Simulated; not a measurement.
# C₆H₁₀O₂: single points with varied inputs

Aim: run C₆H₁₀O₂ under a spread of inputs, and see what each costs and gives.

Computed with an electronic-structure code, Gaussian basis. Level: the settings change from run to run.

### 1 The relaxed structure

The geometry comes from an earlier relaxation with PBE0-D4 in a triple-zeta def2 set; it is a stationary point, not always the lowest conformer.

SMILES `CC(=O)C(C)C(C)=O`, 18 atoms, charge 0, spin multiplicity 1.

Atoms are counted from 1 here; the program's logs count them from 0.

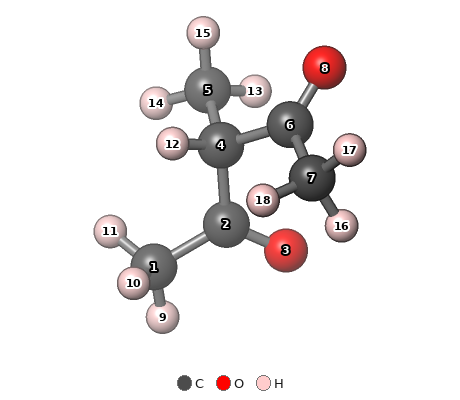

The geometry (carbon dark grey, oxygen red, hydrogen pink); atoms are numbered from 1 in the order of the file.

### 2 rPW86-PBE/cc-pVDZ

Set apart from the defaults: finite nuclei, D4 dispersion.

Contents of in.yaml:

```yaml
crystal:
  periodic: [false, false, false]
  atoms:
    - {symbol: C, position_ang: [-2.043273, 1.031140, -0.075325]}
    - {symbol: C, position_ang: [-0.547811, 0.928897, -0.175752]}
    - {symbol: O, position_ang: [0.122059, 1.790959, -0.687103]}
    - {symbol: C, position_ang: [0.093221, -0.308555, 0.436711]}
    - {symbol: C, position_ang: [0.388503, -0.039520, 1.907647]}
    - {symbol: C, position_ang: [1.346468, -0.731091, -0.323358]}
    - {symbol: C, position_ang: [1.204312, -0.930002, -1.805621]}
    - {symbol: O, position_ang: [2.389536, -0.913457, 0.248628]}
    - {symbol: H, position_ang: [-2.372893, 2.032078, -0.347343]}
    - {symbol: H, position_ang: [-2.493029, 0.303884, -0.759303]}
    - {symbol: H, position_ang: [-2.389252, 0.776236, 0.929130]}
    - {symbol: H, position_ang: [-0.620576, -1.139361, 0.353955]}
    - {symbol: H, position_ang: [1.092347, 0.787855, 2.003867]}
    - {symbol: H, position_ang: [-0.522830, 0.206836, 2.456046]}
    - {symbol: H, position_ang: [0.844530, -0.917784, 2.363668]}
    - {symbol: H, position_ang: [1.215812, 0.051496, -2.286733]}
    - {symbol: H, position_ang: [2.038025, -1.521270, -2.179994]}
    - {symbol: H, position_ang: [0.254863, -1.408331, -2.059112]}
basis:
  gaussian: {orbitals: cc-pVDZ, nuclear_model: gaussian}
hamiltonian: {xc: {name: rPW86-PBE}, dispersion: d4}
output: {forces: true}
```

Launch:

```console
> dft run in.yaml --threads 2 --pin off --events-out ev --progress --plain --max-ram 20480MiB --backend cpu
```

Standard output:

```text
Functional definition: rPW86-PBE
  name "rPW86-PBE"
  cite "Murray, Lee & Langreth, J. Chem. Theory Comput. 5, 2754 (2009) doi:10.1021/ct900365q"
  cite "Perdew, Burke & Ernzerhof, Phys. Rev. Lett. 77, 3865 (1996) doi:10.1103/PhysRevLett.77.3865"
  parent pbe
  exchange = rpw86_x
  correlation = pbe_c
1930 factors; their error is unknown
mean field evaluation 1: about -10483.9513 eV, gradient 8.9e1 eV
mean field evaluation 2: about -10461.4951 eV, gradient 1.3e2 eV
mean field evaluation 4: about -10501.5749 eV, gradient 7.5e0 eV
mean field evaluation 8: about -10501.7024 eV, gradient 1.3e-1 eV
mean field evaluation 16: about -10501.6129 eV, gradient 2.5e-3 eV
mean field -10501.61290340 eV, -385.9271559510 hartree, gradient 2.0e-5 eV, S^2 0.000000; 0 other end points of the search recorded, 0 dependent functions left out
the calculation of the forces begins
reference -10501.61301509 eV, -385.9271600556 hartree; 31, 31 occupied and 131, 131 virtual orbitals, 1930 factors
Total energy: -10502.08604324 eV, -385.9445435196 hartree
Atom 0 at    -2.043273     1.031140    -0.075325 Å, force    -0.042536     0.007770     0.039421 eV/Å
Atom 1 at    -0.547811     0.928897    -0.175752 Å, force    -0.708628    -0.845119     0.498235 eV/Å
Atom 2 at     0.122059     1.790959    -0.687103 Å, force     1.078043     1.357107    -0.814747 eV/Å
Atom 3 at     0.093221    -0.308555     0.436711 Å, force    -0.064385    -0.035323     0.012802 eV/Å
Atom 4 at     0.388503    -0.039520     1.907647 Å, force    -0.044479    -0.044539    -0.019619 eV/Å
Atom 5 at     1.346468    -0.731091    -0.323358 Å, force    -1.037923     0.150606    -0.568182 eV/Å
Atom 6 at     1.204312    -0.930002    -1.805621 Å, force    -0.034942    -0.057245    -0.033670 eV/Å
Atom 7 at     2.389536    -0.913457     0.248628 Å, force     1.657947    -0.271983     0.910310 eV/Å
Atom 8 at    -2.372893     2.032078    -0.347343 Å, force    -0.164628     0.443221    -0.130751 eV/Å
Atom 9 at    -2.493029     0.303884    -0.759303 Å, force    -0.230019    -0.320583    -0.285753 eV/Å
Atom 10 at    -2.389252     0.776236     0.929130 Å, force    -0.196565    -0.120170     0.433949 eV/Å
Atom 11 at    -0.620576    -1.139361     0.353955 Å, force    -0.316163    -0.357598    -0.014555 eV/Å
Atom 12 at     1.092347     0.787855     2.003867 Å, force     0.321289     0.374520     0.055946 eV/Å
Atom 13 at    -0.522830     0.206836     2.456046 Å, force    -0.384421     0.111578     0.259637 eV/Å
Atom 14 at     0.844530    -0.917784     2.363668 Å, force     0.223335    -0.380218     0.221252 eV/Å
Atom 15 at     1.215812     0.051496    -2.286733 Å, force    -0.004995     0.427407    -0.226857 eV/Å
Atom 16 at     2.038025    -1.521270    -2.179994 Å, force     0.373813    -0.247719    -0.187649 eV/Å
Atom 17 at     0.254863    -1.408331    -2.059112 Å, force    -0.424743    -0.191712    -0.149769 eV/Å
Dipole moment:    -0.686990    -0.248399    -0.013878 e Å
```

It took 8 s on 2 threads of AMD EPYC 7R13, shared host; peak memory 0.33 GiB.

Largest force 1.915 eV/Å, dipole 3.51 D.

### 3 BHLYP/6-31++G**

This run has D3(BJ) with three-body dispersion, relativity set to none, the search for lower states set to light.

in.yaml, as its differences from that of step 2:

```diff
@@ -22,4 +22,4 @@
 basis:
-  gaussian: {orbitals: cc-pVDZ, nuclear_model: gaussian}
-hamiltonian: {xc: {name: rPW86-PBE}, dispersion: d4}
-output: {forces: true}
+  gaussian: {orbitals: "6-31++G**"}
+hamiltonian: {xc: {name: BHLYP}, dispersion: d3bjatm, pseudopotentials: {relativity: none}}
+scf: {lower_state_search: light}
```

Same command.

Standard output:

```text
Functional definition: BHLYP
  name "BHLYP"
  cite "Becke, J. Chem. Phys. 98, 1372 (1993) doi:10.1063/1.464304"
  cite "Becke, Phys. Rev. A 38, 3098 (1988) doi:10.1103/PhysRevA.38.3098"
  cite "Lee, Yang & Parr, Phys. Rev. B 37, 785 (1988) doi:10.1103/PhysRevB.37.785"
  parameter a = 0.5
  exchange = (1 - a)*b88_x + a*exact_x
  correlation = lyp_c
2234 factors; their error is unknown
mean field evaluation 1: about -10462.5885 eV, gradient 7.2e1 eV
mean field evaluation 2: about -10465.4266 eV, gradient 6.6e1 eV
mean field evaluation 4: about -10473.7751 eV, gradient 3.3e0 eV
mean field evaluation 8: about -10473.7977 eV, gradient 6.8e-2 eV
mean field evaluation 16: about -10473.8151 eV, gradient 2.6e-4 eV
mean field -10473.81506208 eV, -384.9056041246 hartree, gradient 2.7e-5 eV, S^2 0.000000; 0 other end points of the search recorded, 0 dependent functions left out
reference -10473.81533267 eV, -384.9056140686 hartree; 31, 31 occupied and 181, 181 virtual orbitals, 2234 factors
Total energy: -10474.36976273 eV, -384.9259889974 hartree
```

Wall time 6 s (2 threads of AMD EPYC 7R13, shared host); peak memory 0.58 GiB.

### 4 LC-wPBE/x2c-TZVPPall

Set apart from the defaults: atoms shaken by 0.03 Å, a grid of angular degree 47, high accuracy.

Contents of in.yaml:

```yaml
crystal:
  periodic: [false, false, false]
  atoms:
    - {symbol: C, position_ang: [-2.009946, 1.044592, -0.074995]}
    - {symbol: C, position_ang: [-0.530340, 0.933311, -0.161754]}
    - {symbol: O, position_ang: [0.140414, 1.809560, -0.707147]}
    - {symbol: C, position_ang: [0.060402, -0.318493, 0.396043]}
    - {symbol: C, position_ang: [0.393643, -0.051713, 1.870962]}
    - {symbol: C, position_ang: [1.372458, -0.747469, -0.303206]}
    - {symbol: C, position_ang: [1.236173, -0.946020, -1.797352]}
    - {symbol: O, position_ang: [2.404616, -0.920406, 0.243855]}
    - {symbol: H, position_ang: [-2.320495, 2.002694, -0.379434]}
    - {symbol: H, position_ang: [-2.489953, 0.321749, -0.784987]}
    - {symbol: H, position_ang: [-2.404535, 0.758170, 0.930135]}
    - {symbol: H, position_ang: [-0.666093, -1.168297, 0.330311]}
    - {symbol: H, position_ang: [1.050818, 0.825469, 1.983259]}
    - {symbol: H, position_ang: [-0.540970, 0.197863, 2.459890]}
    - {symbol: H, position_ang: [0.853995, -0.915762, 2.349014]}
    - {symbol: H, position_ang: [1.226790, 0.073223, -2.249599]}
    - {symbol: H, position_ang: [2.022690, -1.551693, -2.185164]}
    - {symbol: H, position_ang: [0.258686, -1.439842, -2.099584]}
basis:
  gaussian: {orbitals: x2c-TZVPPall, final_grid: {core_spheres: 20, valence_spheres: 16, degree: 47}}
hamiltonian: {xc: {name: LC-wPBE}}
accuracy: high
output: {forces: true}
```

Launch:

```console
> dft run in.yaml --threads 2 --pin off --events-out ev --progress --plain --max-ram 20480MiB --backend cuda --devices 0, --max-vram 18GiB
```

Standard output:

```text
Functional definition: LC-wPBE
  name "LC-wPBE"
  cite "Vydrov & Scuseria, J. Chem. Phys. 125, 234109 (2006) doi:10.1063/1.2409292"
  cite "Heyd & Scuseria, J. Chem. Phys. 120, 7274 (2004) doi:10.1063/1.1668634"
  cite "Ernzerhof & Perdew, J. Chem. Phys. 109, 3313 (1998) doi:10.1063/1.476928"
  cite "Perdew, Burke & Ernzerhof, Phys. Rev. Lett. 77, 3865 (1996) doi:10.1103/PhysRevLett.77.3865"
  parent pbe
  parameter omega = 0.4/bohr
  exchange = pbe_x_sr(omega) + exact_x_lr(omega)
  correlation = pbe_c
7077 factors; integrals over basis functions are off by at most 4.6e-8 eV
1051 factors; integrals over basis functions are off by at most 2.5e-9 eV
mean field evaluation 1: about -10473.0771 eV, gradient 6.9e1 eV
mean field evaluation 2: about -10473.4970 eV, gradient 7.4e1 eV
mean field evaluation 4: about -10481.9074 eV, gradient 3.1e0 eV
mean field evaluation 8: about -10481.9316 eV, gradient 4.9e-1 eV
mean field evaluation 16: about -10481.9321 eV, gradient 5.1e-4 eV
mean field -10481.93214520 eV, -385.2039014275 hartree, gradient 6.1e-8 eV, S^2 0.000000; 0 other end points of the search recorded, 0 dependent functions left out
the calculation of the forces begins
reference -10481.93214521 eV, -385.2039014275 hartree; 31, 31 occupied and 357, 357 virtual orbitals, 7077 factors
Total energy: -10481.93214521 eV, -385.2039014275 hartree
Relativity: scalar
Atom 0 at    -2.009946     1.044592    -0.074995 Å, force    -0.857919    -1.790181     0.403588 eV/Å
Atom 1 at    -0.530340     0.933311    -0.161754 Å, force     0.665340     1.256391    -1.609591 eV/Å
Atom 2 at     0.140414     1.809560    -0.707147 Å, force    -0.879783    -1.477695     1.092040 eV/Å
Atom 3 at     0.060402    -0.318493     0.396043 Å, force     1.139417    -0.822455     1.159159 eV/Å
Atom 4 at     0.393643    -0.051713     1.870962 Å, force    -1.323528     0.704412     0.918474 eV/Å
Atom 5 at     1.372458    -0.747469    -0.303206 Å, force    -2.011558     0.066322    -1.856860 eV/Å
Atom 6 at     1.236173    -0.946020    -1.797352 Å, force    -1.817866     0.453530    -0.354887 eV/Å
Atom 7 at     2.404616    -0.920406     0.243855 Å, force     1.149420    -0.117692     1.159563 eV/Å
Atom 8 at    -2.320495     2.002694    -0.379434 Å, force    -0.407608     1.283288    -0.096755 eV/Å
Atom 9 at    -2.489953     0.321749    -0.784987 Å, force     0.588404     0.419490     0.516830 eV/Å
Atom 10 at    -2.404535     0.758170     0.930135 Å, force     0.364595     0.390567    -0.724057 eV/Å
Atom 11 at    -0.666093    -1.168297     0.330311 Å, force     0.542334     0.706661    -0.077094 eV/Å
Atom 12 at     1.050818     0.825469     1.983259 Å, force    -0.079296    -0.487400    -0.198224 eV/Å
Atom 13 at    -0.540970     0.197863     2.459890 Å, force     0.938991    -0.350484    -0.670919 eV/Å
Atom 14 at     0.853995    -0.915762     2.349014 Å, force     0.056038     0.086338    -0.175284 eV/Å
Atom 15 at     1.226790     0.073223    -2.249599 Å, force     0.148891    -0.793127     0.178292 eV/Å
Atom 16 at     2.022690    -1.551693    -2.185164 Å, force     0.753306    -0.194091    -0.231152 eV/Å
Atom 17 at     0.258686    -1.439842    -2.099584 Å, force     1.030823     0.666128     0.566877 eV/Å
Dipole moment:    -0.818732    -0.335629     0.027174 e Å
```

It took 12 s on 1 × H100 (card shared with other runs) with 2 threads of AMD EPYC 7R13, shared host; peak host memory 1.7 GiB.

Largest force 2.738 eV/Å, dipole 4.25 D.

### 5 B97M-V/def2-SVP

Contents of in.yaml:

```yaml
crystal:
  periodic: [false, false, false]
  atoms:
    - {symbol: C, position_ang: [-2.043273, 1.031140, -0.075325]}
    - {symbol: C, position_ang: [-0.547811, 0.928897, -0.175752]}
    - {symbol: O, position_ang: [0.122059, 1.790959, -0.687103]}
    - {symbol: C, position_ang: [0.093221, -0.308555, 0.436711]}
    - {symbol: C, position_ang: [0.388503, -0.039520, 1.907647]}
    - {symbol: C, position_ang: [1.346468, -0.731091, -0.323358]}
    - {symbol: C, position_ang: [1.204312, -0.930002, -1.805621]}
    - {symbol: O, position_ang: [2.389536, -0.913457, 0.248628]}
    - {symbol: H, position_ang: [-2.372893, 2.032078, -0.347343]}
    - {symbol: H, position_ang: [-2.493029, 0.303884, -0.759303]}
    - {symbol: H, position_ang: [-2.389252, 0.776236, 0.929130]}
    - {symbol: H, position_ang: [-0.620576, -1.139361, 0.353955]}
    - {symbol: H, position_ang: [1.092347, 0.787855, 2.003867]}
    - {symbol: H, position_ang: [-0.522830, 0.206836, 2.456046]}
    - {symbol: H, position_ang: [0.844530, -0.917784, 2.363668]}
    - {symbol: H, position_ang: [1.215812, 0.051496, -2.286733]}
    - {symbol: H, position_ang: [2.038025, -1.521270, -2.179994]}
    - {symbol: H, position_ang: [0.254863, -1.408331, -2.059112]}
basis:
  gaussian: {orbitals: def2-SVP}
hamiltonian: {xc: {name: B97M-V}}
output: {forces: true}
```

Launch:

```console
> dft run in.yaml --threads 2 --pin off --events-out ev --progress --plain --max-ram 20480MiB --backend cpu
```

Standard output:

```text
Functional definition: B97M-V
  name "B97M-V"
  cite "Mardirossian & Head-Gordon, J. Chem. Phys. 142, 074111 (2015) doi:10.1063/1.4907719"
  cite "Becke, J. Chem. Phys. 107, 8554 (1997) doi:10.1063/1.475007"
  cite "Vydrov & Van Voorhis, J. Chem. Phys. 133, 244103 (2010) doi:10.1063/1.3521275"
  # Of w^i u^j: cxij and so on, Table III.
  parameter cx00 = 1.000
  parameter cx01 = 1.308
  parameter cx02 = 1.901
  parameter cx10 = 0.416
  parameter cx11 = 3.070
  parameter css00 = 1.000
  parameter css02 = -1.855
  parameter css10 = -5.668
  parameter css32 = -20.497
  parameter css42 = -20.364
  parameter cos00 = 1.000
  parameter cos01 = 1.573
  parameter cos03 = -6.298
  parameter cos10 = 2.535
  parameter cos32 = -6.427
  parameter b = 6.0
  parameter c = 0.01
  gx(w, u) = cx00 + cx01*u + cx02*u^2 + (cx10 + cx11*u)*w
  gss(w, u) = css00 + css02*u^2 + css10*w + (css32*w^3 + css42*w^4)*u^2
  gos(w, u) = cos00 + cos01*u + cos03*u^3 + cos10*w + cos32*w^3*u^2
  exchange = spin_sum(e_x_unif_s*gx(b97_w, b97_u_x))
  correlation = spin_sum(e_c_pw_mod_same_spin*gss(b97_w, b97_u_same))
      + integral(e_c_pw_mod_opposite_spin*gos(b97_w_opposite, b97_u_opposite)) + vv10(b, c)
1814 factors; their error is unknown
mean field evaluation 1: about -10458.0887 eV, gradient 7.4e1 eV
mean field evaluation 2: about -10447.6471 eV, gradient 1.0e2 eV
mean field evaluation 4: about -10470.2297 eV, gradient 3.7e0 eV
mean field evaluation 8: about -10470.2623 eV, gradient 2.9e-1 eV
mean field evaluation 16: about -10470.1693 eV, gradient 6.6e-4 eV
mean field -10470.16928443 eV, -384.7716242672 hartree, gradient 1.5e-5 eV, S^2 0.000000; 0 other end points of the search recorded, 0 dependent functions left out
the calculation of the forces begins
reference -10470.16934046 eV, -384.7716263261 hartree; 31, 31 occupied and 131, 131 virtual orbitals, 1814 factors
Total energy: -10470.16934046 eV, -384.7716263261 hartree
Atom 0 at    -2.043273     1.031140    -0.075325 Å, force     0.205902    -0.026559     0.020544 eV/Å
Atom 1 at    -0.547811     0.928897    -0.175752 Å, force    -0.201296    -0.103731     0.048628 eV/Å
Atom 2 at     0.122059     1.790959    -0.687103 Å, force     0.187238     0.119385    -0.098033 eV/Å
Atom 3 at     0.093221    -0.308555     0.436711 Å, force     0.074857     0.125321    -0.008849 eV/Å
Atom 4 at     0.388503    -0.039520     1.907647 Å, force    -0.041289    -0.075570    -0.191294 eV/Å
Atom 5 at     1.346468    -0.731091    -0.323358 Å, force    -0.131526     0.016605    -0.095344 eV/Å
Atom 6 at     1.204312    -0.930002    -1.805621 Å, force    -0.026000     0.021841     0.212989 eV/Å
Atom 7 at     2.389536    -0.913457     0.248628 Å, force     0.176717    -0.009083     0.136490 eV/Å
Atom 8 at    -2.372893     2.032078    -0.347343 Å, force    -0.047954     0.123613    -0.042654 eV/Å
Atom 9 at    -2.493029     0.303884    -0.759303 Å, force    -0.075935    -0.076141    -0.057571 eV/Å
Atom 10 at    -2.389252     0.776236     0.929130 Å, force    -0.078902    -0.041762     0.107446 eV/Å
Atom 11 at    -0.620576    -1.139361     0.353955 Å, force    -0.109430    -0.130294    -0.005677 eV/Å
Atom 12 at     1.092347     0.787855     2.003867 Å, force     0.099000     0.106509     0.009973 eV/Å
Atom 13 at    -0.522830     0.206836     2.456046 Å, force    -0.094780     0.034783     0.084802 eV/Å
Atom 14 at     0.844530    -0.917784     2.363668 Å, force     0.075273    -0.095429     0.071393 eV/Å
Atom 15 at     1.215812     0.051496    -2.286733 Å, force    -0.001320     0.104962    -0.072230 eV/Å
Atom 16 at     2.038025    -1.521270    -2.179994 Å, force     0.109239    -0.056303    -0.057482 eV/Å
Atom 17 at     0.254863    -1.408331    -2.059112 Å, force    -0.119793    -0.038147    -0.063131 eV/Å
Dipole moment:    -0.758002    -0.274014    -0.017803 e Å
```

It took 12 s on 2 threads of AMD EPYC 7R13, shared host; peak memory 0.36 GiB.

Largest force 0.243 eV/Å, dipole 3.87 D.

### 6 r2SCAN50/def2-TZVPD

This run has charge +1, multiplicity 2, atoms shaken by 0.15 Å, D3(BJ) with three-body dispersion.

Contents of in.yaml:

```yaml
crystal:
  periodic: [false, false, false]
  atoms:
    - {symbol: C, position_ang: [-2.116882, 1.150764, -0.297110]}
    - {symbol: C, position_ang: [-0.534890, 0.798750, 0.203235]}
    - {symbol: O, position_ang: [0.045152, 1.814134, -0.768416]}
    - {symbol: C, position_ang: [0.289858, 0.015592, 0.499611]}
    - {symbol: C, position_ang: [0.150304, 0.227792, 1.792832]}
    - {symbol: C, position_ang: [0.905897, -0.483401, -0.459361]}
    - {symbol: C, position_ang: [1.100462, -1.141497, -1.830388]}
    - {symbol: O, position_ang: [2.415671, -0.907454, 0.428135]}
    - {symbol: H, position_ang: [-2.181791, 2.149237, -0.423494]}
    - {symbol: H, position_ang: [-2.356981, 0.105559, -0.858122]}
    - {symbol: H, position_ang: [-2.309272, 0.699943, 1.166699]}
    - {symbol: H, position_ang: [-0.542653, -1.192751, 0.283945]}
    - {symbol: H, position_ang: [0.964984, 0.685481, 2.146965]}
    - {symbol: H, position_ang: [-0.546639, -0.031365, 2.482703]}
    - {symbol: H, position_ang: [0.448584, -0.954403, 2.470189]}
    - {symbol: H, position_ang: [1.171339, 0.009118, -2.177541]}
    - {symbol: H, position_ang: [2.073168, -1.379435, -2.059464]}
    - {symbol: H, position_ang: [0.432431, -1.465580, -2.123285]}
basis:
  gaussian: {orbitals: def2-TZVPD}
total_charge: 1
magnetization: {spin_polarized: true, initial_magnetization: 1}
hamiltonian: {xc: {name: r2SCAN50}, dispersion: d3bjatm}
output: {forces: true}
```

Launch:

```console
> dft run in.yaml --threads 2 --pin off --events-out ev --progress --plain --max-ram 20480MiB --backend cuda --devices 0, --max-vram 18GiB
```

Standard output:

```text
Functional definition: r2SCAN50
  name "r2SCAN50"
  cite "Bursch, Neugebauer, Ehlert & Grimme, J. Chem. Phys. 156, 134105 (2022) doi:10.1063/5.0086040"
  cite "Furness, Kaplan, Ning, Perdew & Sun, J. Phys. Chem. Lett. 11, 8208 (2020) doi:10.1021/acs.jpclett.0c02405"
  cite "Furness, Kaplan, Ning, Perdew & Sun, J. Phys. Chem. Lett. 11, 9248 (2020) doi:10.1021/acs.jpclett.0c03077"
  parent r2scan
  parameter a = 0.5
  parameter k0 = 0.174
  parameter k1 = 0.065
  parameter a1 = 4.9479
  exchange = (1 - a)*r2scan_x(k0 = k0, k1 = k1, a1 = a1) + a*exact_x
  correlation = r2scan_c
2298 factors; their error is unknown
mean field evaluation 1: about -10417.3875 eV, gradient 6.8e1 eV
mean field evaluation 2: about -10238.8063 eV, gradient 1.6e2 eV
mean field evaluation 4: about -10437.6282 eV, gradient 1.7e1 eV
mean field evaluation 8: about -10440.4340 eV, gradient 2.6e0 eV
mean field evaluation 16: about -10440.6754 eV, gradient 1.0e0 eV
mean field evaluation 32: about -10441.6730 eV, gradient 2.0e-5 eV
mean field evaluation 64: about -10441.4986 eV, gradient 1.6e-4 eV
mean field evaluation 96: about -10441.7584 eV, gradient 1.5e-2 eV
mean field evaluation 128: about -10441.7585 eV, gradient 2.4e-4 eV
mean field evaluation 160: about -10441.7044 eV, gradient 3.4e-1 eV
mean field evaluation 192: about -10442.0637 eV, gradient 3.2e-3 eV
mean field -10442.06535405 eV, -383.7388238754 hartree, gradient 2.5e-6 eV, S^2 1.327900; 18 other end points of the search recorded, 0 dependent functions left out
the calculation of the forces begins
reference -10442.06536896 eV, -383.7388244230 hartree; 31, 30 occupied and 361, 362 virtual orbitals, 2298 factors
Total energy: -10442.23868477 eV, -383.7451936619 hartree
Atom 0 at    -2.116882     1.150764    -0.297110 Å, force     3.021822   -10.787020     7.746278 eV/Å
Atom 1 at    -0.534890     0.798750     0.203235 Å, force   -14.877501    22.157935   -15.040060 eV/Å
Atom 2 at     0.045152     1.814134    -0.768416 Å, force    -0.477014    -3.638129     4.280102 eV/Å
Atom 3 at     0.289858     0.015592     0.499611 Å, force     1.118459   -12.093026     3.311937 eV/Å
Atom 4 at     0.150304     0.227792     1.792832 Å, force     4.090676    -4.647297     8.546281 eV/Å
Atom 5 at     0.905897    -0.483401    -0.459361 Å, force    12.292073   -10.127157    -4.133975 eV/Å
Atom 6 at     1.100462    -1.141497    -1.830388 Å, force    17.617569    17.060064    10.885763 eV/Å
Atom 7 at     2.415671    -0.907454     0.428135 Å, force    -3.566018     0.903761    -2.627800 eV/Å
Atom 8 at    -2.181791     2.149237    -0.423494 Å, force    -0.591943     2.636973    -0.831629 eV/Å
Atom 9 at    -2.356981     0.105559    -0.858122 Å, force    -0.127840     3.722085     0.944280 eV/Å
Atom 10 at    -2.309272     0.699943     1.166699 Å, force    -1.296335     1.740367    -4.228834 eV/Å
Atom 11 at    -0.542653    -1.192751     0.283945 Å, force     2.365050     1.315760    -0.181739 eV/Å
Atom 12 at     0.964984     0.685481     2.146965 Å, force     2.451321     2.672138     1.835442 eV/Å
Atom 13 at    -0.546639    -0.031365     2.482703 Å, force    -3.738564     0.919346     0.932301 eV/Å
Atom 14 at     0.448584    -0.954403     2.470189 Å, force     0.482459     1.955338    -1.724418 eV/Å
Atom 15 at     1.171339     0.009118    -2.177541 Å, force    -0.400936    -2.052564    -0.771221 eV/Å
Atom 16 at     2.073168    -1.379435    -2.059464 Å, force     1.821124    -1.438757     0.273143 eV/Å
Atom 17 at     0.432431    -1.465580    -2.123285 Å, force   -20.184403   -10.299818    -9.215850 eV/Å
Dipole moment:    -0.536893    -0.794630     0.052489 e Å
```

Wall time 33 s (1 × H100 (card shared with other runs) with 2 threads of AMD EPYC 7R13, shared host); peak host memory 1.1 GiB.

Largest force 30.635 eV/Å, ⟨S²⟩ 1.328. The spin excess of 0.58 shows a contaminated determinant.

(Part 1 of 2 ends here.)
